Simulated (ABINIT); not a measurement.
# A GW chain in ABINIT: WO3 (Pm-3m)

Aim: the G0W0 gap of WO3 (Pm-3m) on LDA, step by step.

Main program and level: ABINIT 10.8.3; LDA and many-body steps on it, plane waves.

## 1. Set-up

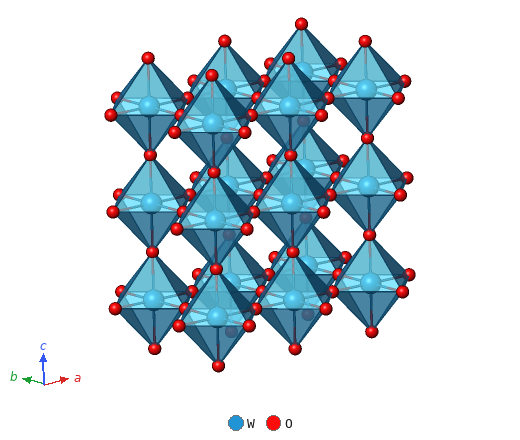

The starting structure, seen from a free direction (tungsten blue, oxygen red). 2×1×2 cells are drawn. Some periodic images of atoms are drawn too.

The cell and positions are those that the Materials Project relaxed with its own functionals (PBE, PBE+U or r2SCAN), kept fixed. Spin-orbit coupling is left out unless a step names it.

## 2. Ground state

This step: ABINIT 10.8.3; DFT, LDA, plane waves, norm-conserving pseudopotentials.

The ground-state density comes first.

run.abi reads:

```
acell 3*1.0 Angstrom
rprim 
  3.806204750000 0.000000000000 0.000000000000
  0.000000000000 3.806204750000 0.000000000000
  0.000000000000 0.000000000000 3.806204750000
ntypat 2
znucl 74 8
natom 4
typat 1 2 2 2
xred 
  0.000000000000 0.000000000000 0.000000000000
  0.000000000000 0.000000000000 0.500000000000
  0.000000000000 0.500000000000 0.000000000000
  0.500000000000 0.000000000000 0.000000000000
pp_dirpath "pseudos"
pseudos "W.upf, O.upf"
ecut 36
ngkpt 6 6 6
nshiftk 1
shiftk 0 0 0
kptopt 1
chksymbreak 0
nband 22
occopt 1
tolvrs 1e-10
nstep 60
prtwf 0
indata_prefix "in"
outdata_prefix "out"
tmpdata_prefix "tmp"
```

The run is started by

```console
$ OMP_NUM_THREADS=1 mpirun -n 4 abinit run.abi > log
```

Numbers of over 12 decimals in the logs are rounded to 6 here.

Output:

```text
.Version 10.8.3 of ABINIT. v10.8.2 released Aug 2026.

 Symmetries : space group Pm -3 m (#221); Bravais cP (primitive cubic)
================================================================================
 Values of the parameters that define the memory need of the present run
     intxc =       0    ionmov =       0      iscf =       7    lmnmax =       8
     lnmax =       8     mgfft =      40  mpssoang =       4    mqgrid =    3001
     natom =       4  nloc_mem =       1    nspden =       1   nspinor =       1
    nsppol =       1      nsym =      48    n1xccc =    2501    ntypat =       2
    occopt =       1   xclevel =       1
-    mband =          22        mffmem =           1         mkmem =           5
       mpw =        3872          nfft =       64000          nkpt =          20
================================================================================
  Rough estimation (10% accuracy) of disk space for files :
================================================================================

--------------------------------------------------------------------------------
------------- Echo of variables that govern the present computation ------------
--------------------------------------------------------------------------------
 -outvars: echo values of preprocessed input variables --------
            acell      1.8897261259E+00  1.8897261259E+00  1.8897261259E+00 Bohr

      chksymbreak           0
             ecut      3.60000000E+01 Hartree
-          fftalg         312

              ixc       -1012
              kpt      0.00000000E+00  0.00000000E+00  0.00000000E+00
                       1.66666667E-01  0.00000000E+00  0.00000000E+00
                       3.33333333E-01  0.00000000E+00  0.00000000E+00
                       5.00000000E-01  0.00000000E+00  0.00000000E+00
                       1.66666667E-01  1.66666667E-01  0.00000000E+00
                       3.33333333E-01  1.66666667E-01  0.00000000E+00
                       5.00000000E-01  1.66666667E-01  0.00000000E+00
                       3.33333333E-01  3.33333333E-01  0.00000000E+00
                       5.00000000E-01  3.33333333E-01  0.00000000E+00
   [... 9 further rows ...]
                       5.00000000E-01  5.00000000E-01  3.33333333E-01
                       5.00000000E-01  5.00000000E-01  5.00000000E-01
         kptrlatt        6    0    0      0    6    0      0    0    6
          kptrlen      4.31561073E+01
P           mkmem           5
            natom           4
            nband          22
            ngfft          40      40      40
             nkpt          20
            nstep          60
             nsym          48
           ntypat           2
              occ      2.000000  2.000000  2.000000  2.000000  2.000000  2.000000
                       2.000000  2.000000  2.000000  2.000000  2.000000  2.000000
                       2.000000  2.000000  2.000000  2.000000  0.000000  0.000000
                       0.000000  0.000000  0.000000  0.000000
            prtwf           0
            rprim      3.8062047500E+00  0.0000000000E+00  0.0000000000E+00
[...]
spgroup         221

           tolvrs      1.00000000E-10

             xred      0.0000000000E+00  0.0000000000E+00  0.0000000000E+00
[...]
znucl       74.00000    8.00000

================================================================================

 chkinp: Checking input parameters for consistency.

================================================================================
== DATASET  1 ==================================================================
-   mpi_nproc: 4, omp_nthreads: 1 (-1 if OMP is not activated)

--- !DatasetInfo
iteration_state: {dtset: 1, }
dimensions: {natom: 4, nkpt: 20, mband: 22, nsppol: 1, nspinor: 1, nspden: 1, mpw: 3872, }
cutoff_energies: {ecut:  36.0, pawecutdg:  -1.0, }
electrons: {nelect:   3.20000000E+01, charge:   0.00000000E+00, occopt:   1.00000000E+00, tsmear:   1.00000000E-02, }

 Real(R)+Recip(G) space primitive vectors, cartesian coordinates (Bohr,Bohr^-1):
 R(1)=  7.1926846  0.0000000  0.0000000  G(1)=  0.1390301  0.0000000  0.0000000
 R(2)=  0.0000000  7.1926846  0.0000000  G(2)=  0.0000000  0.1390301  0.0000000
 R(3)=  0.0000000  0.0000000  7.1926846  G(3)=  0.0000000  0.0000000  0.1390301
 Unit cell volume ucvol=  3.7211146E+02 bohr^3
 Angles (23,13,12)=  9.00000000E+01  9.00000000E+01  9.00000000E+01 degrees

 getcut: wavevector=  0.0000  0.0000  0.0000  ngfft=  40  40  40
         ecut(hartree)=     36.000   => boxcut(ratio)=   2.05898

--- Pseudopotential description ------------------------------------------------
- W Generated using ONCVPSP code by D. R. Hamann
- 74.00000  14.00000  180309                  znucl, zion, pspdat
12 -1012 3 -1 1380                            pspcod,pspxc,lmax,lloc,mmax
     nproj     2     2     2     2
  pspatm : epsatm=   11.27607432
         --- l  ekb(1:nproj) -->
[...]
pspatm: atomic psp has been read  and splines computed

- O Generated using ONCVPSP code by D. R. Hamann
-  8.00000   6.00000  201201                  znucl, zion, pspdat
12 -1012 2 -1 926                             pspcod,pspxc,lmax,lloc,mmax
     nproj     2     2     1     0
  pspatm : epsatm=    6.27558587
[...]
ETOT  1  -124.93490588266    -1.249E+02 2.527E-01 1.438E+03
 ETOT  2  -123.23268081112     1.702E+00 9.850E-02 6.204E+03
 ETOT  3  -125.50482118032    -2.272E+00 2.964E-02 8.231E+01
 ETOT  4  -125.51650341114    -1.168E-02 1.932E-02 3.979E+01
 ETOT  5  -125.52348219160    -6.979E-03 1.538E-02 7.705E+00
 ETOT  6  -125.52591323295    -2.431E-03 1.351E-02 6.079E-02
 ETOT  7  -125.52593251018    -1.928E-05 6.008E-03 4.718E-03
 ETOT  8  -125.52593326201    -7.518E-07 3.724E-03 3.439E-04
 ETOT  9  -125.52593329774    -3.573E-08 1.684E-03 5.285E-05
 ETOT 10  -125.52593331592    -1.818E-08 7.813E-04 4.089E-07
 ETOT 11  -125.52593331600    -7.877E-11 3.293E-04 3.473E-09
 ETOT 12  -125.52593331600    -7.105E-14 1.606E-04 4.256E-11

 At SCF step   12       vres2   =  4.26E-11 < tolvrs=  1.00E-10 =>converged.

 Cartesian components of stress tensor (hartree/bohr^3)
  sigma(1 1)=  2.84296658E-04  sigma(3 2)=  0.00000000E+00
  sigma(2 2)=  2.84296658E-04  sigma(3 1)=  0.00000000E+00
  sigma(3 3)=  2.84296658E-04  sigma(2 1)=  0.00000000E+00

--- !ResultsGS
iteration_state: {dtset: 1, }
comment   : Summary of ground state results
lattice_vectors:
- [  7.1926846,   0.0000000,   0.0000000, ]
- [  0.0000000,   7.1926846,   0.0000000, ]
- [  0.0000000,   0.0000000,   7.1926846, ]
lattice_lengths: [   7.19268,    7.19268,    7.19268, ]
lattice_angles: [ 90.000,  90.000,  90.000, ] # degrees, (23, 13, 12)
lattice_volume:   3.7211146E+02
convergence: {deltae: -7.105E-14, res2:  4.256E-11, residm:  1.606E-04, diffor: null, }
etotal    :  -1.25525933E+02
entropy   :   0.00000000E+00
fermie    :   1.27486584E-01
cartesian_stress_tensor: # hartree/bohr^3
- [  2.84296658E-04,   0.00000000E+00,   0.00000000E+00, ]
- [  0.00000000E+00,   2.84296658E-04,   0.00000000E+00, ]
- [  0.00000000E+00,   0.00000000E+00,   2.84296658E-04, ]
pressure_GPa:  -8.3643E+00
xred      :
- [  0.0000E+00,   0.0000E+00,   0.0000E+00,  W]
- [  0.0000E+00,   0.0000E+00,   5.0000E-01,  O]
- [  0.0000E+00,   5.0000E-01,   0.0000E+00,  O]
- [  5.0000E-01,   0.0000E+00,   0.0000E+00,  O]
cartesian_forces: # hartree/bohr
- [ -0.00000000E+00,  -0.00000000E+00,  -0.00000000E+00, ]
- [ -0.00000000E+00,  -0.00000000E+00,  -0.00000000E+00, ]
- [ -0.00000000E+00,  -0.00000000E+00,  -0.00000000E+00, ]
- [ -0.00000000E+00,  -0.00000000E+00,  -0.00000000E+00, ]
force_length_stats: {min:   0.00000000E+00, max:   0.00000000E+00, mean:   0.00000000E+00, }

 Integrated electronic density in atomic spheres:
 ------------------------------------------------
 Atom  Sphere_radius  Integrated_density
[...]
4        2.00000          6.32275012
================================================================================

 ----iterations are completed or convergence reached----

 Mean square residual over all n,k,spin=   82.463E-08; max=  16.062E-05
 reduced coordinates (array xred) for    4 atoms
       0.000000000000      0.000000000000      0.000000000000
       0.000000000000      0.000000000000      0.500000000000
       0.000000000000      0.500000000000      0.000000000000
       0.500000000000      0.000000000000      0.000000000000
 rms dE/dt=  0.0000E+00; max dE/dt=  0.0000E+00; dE/dt below (all hartree)
    1       0.000000000000      0.000000000000      0.000000000000
    2       0.000000000000      0.000000000000      0.000000000000
    3       0.000000000000      0.000000000000      0.000000000000
    4       0.000000000000      0.000000000000      0.000000000000

 cartesian coordinates (angstrom) at end:
    1      0.000000     0.000000     0.000000
    2      0.000000     0.000000     1.903102
    3      0.000000     1.903102     0.000000
    4      1.903102     0.000000     0.000000

 cartesian forces (hartree/bohr) at end:
    1     -0.000000    -0.000000    -0.000000
    2     -0.000000    -0.000000    -0.000000
    3     -0.000000    -0.000000    -0.000000
    4     -0.000000    -0.000000    -0.000000
 frms,max,avg= 0.0000000E+00 0.0000000E+00   0.000E+00  0.000E+00  0.000E+00 h/b

 cartesian forces (eV/Angstrom) at end:
    1     -0.000000    -0.000000    -0.000000
    2     -0.000000    -0.000000    -0.000000
    3     -0.000000    -0.000000    -0.000000
    4     -0.000000    -0.000000    -0.000000
 frms,max,avg= 0.0000000E+00 0.0000000E+00   0.000E+00  0.000E+00  0.000E+00 e/A
 length scales=  1.889726125908  1.889726125908  1.889726125908 bohr
              =  1.000000000000  1.000000000000  1.000000000000 angstroms
 prteigrs : about to open file out_EIG
 Fermi (or HOMO) energy (hartree) =   0.12749   Average Vxc (hartree)=  -0.38549
 Eigenvalues (hartree) for nkpt=  20  k points:
 kpt#   1, nband= 22, wtk=  0.00463, kpt=  0.0000  0.0000  0.0000 (reduced coord)
  -2.62099   -1.30486   -1.30486   -1.30486   -0.53834   -0.50744   -0.50744    0.01231
   0.01231    0.01231    0.08420    0.08420    0.08420    0.08837    0.08837    0.08837
   0.14724    0.14724    0.14724    0.33490    0.33490    0.36615
 prteigrs : prtvol=0 or 1, do not print more k-points.

--- !EnergyTerms
iteration_state     : {dtset: 1, }
comment             : Components of total free energy in Hartree
kinetic             :  5.31384104913144E+01
hartree             :  3.66852544276442E+01
xc                  : -2.86712977226158E+01
Ewald energy        : -7.20671786801672E+01
psp_core            :  2.58871529363210E+00
local_psp           : -1.21940556100706E+02
non_local_psp       :  4.74071897489853E+00
total_energy        : -1.25525933316000E+02
total_energy_eV     : -3.41573465534893E+03
band_energy         : -1.58764782768342E+01

 Cartesian components of stress tensor (hartree/bohr^3)
  sigma(1 1)=  2.84296658E-04  sigma(3 2)=  0.00000000E+00
  sigma(2 2)=  2.84296658E-04  sigma(3 1)=  0.00000000E+00
  sigma(3 3)=  2.84296658E-04  sigma(2 1)=  0.00000000E+00

-Cartesian components of stress tensor (GPa)         [Pressure= -8.3643E+00 GPa]
- sigma(1 1)=  8.36429646E+00  sigma(3 2)=  0.00000000E+00
- sigma(2 2)=  8.36429646E+00  sigma(3 1)=  0.00000000E+00
- sigma(3 3)=  8.36429646E+00  sigma(2 1)=  0.00000000E+00

== END DATASET(S) ==============================================================
================================================================================

 -outvars: echo values of variables after computation  --------
           etotal     -1.2552593332E+02
            nband          22
             nkpt          20
          spgroup         221
 [... the other variables as echoed above ...]

 Calculation completed.
```

Elapsed: 23 s, on 4 MPI ranks of Arm Neoverse V1, shared host; peak memory 0.3 GiB; 90 s of CPU time.

This step gave:

```yaml
total_energy: -3415.7347 eV
gap: 0.5374 eV
k_of_the_valence_top: 0.5, 0.5, 0.5
k_of_the_conduction_bottom: 0, 0, 0
least_direct_gap: 1.602 eV
pressure: -8.364 GPa
```

The gap is indirect, with the least direct gap 1.06 eV higher.

The cutoff was set for levels, not for stress, so the pressure can be off by some GPa.

(Part 1 of 3 ends here.)

[Paths, hosts, dates, memory and timing lines, banners, echoed tables and standing remarks are left out of the program output.]

[Logs are printed without paths, hosts, clocks, repeated set-up lines and the standing remarks that a program may print on its own settings, such as how far it seeks lower states.]

[Runs of the session that timed out or met a known fault of the program may be left out.]

[Hosts, paths, dates, database ids (printed as entryN), source tags and the programs' standing remarks are cut or masked in the printed files.]

[G0W0 gaps are taken among the corrected bands and points alone; a level outside them can change the order at an edge.]

[Where the unnamed code stands beside ABINIT at settings called matched, ABINIT's density can come from a denser mesh and the files from another edition; pairs whose starting gaps differed by over 0.03 eV were left out, so agreement reads better than it is.]
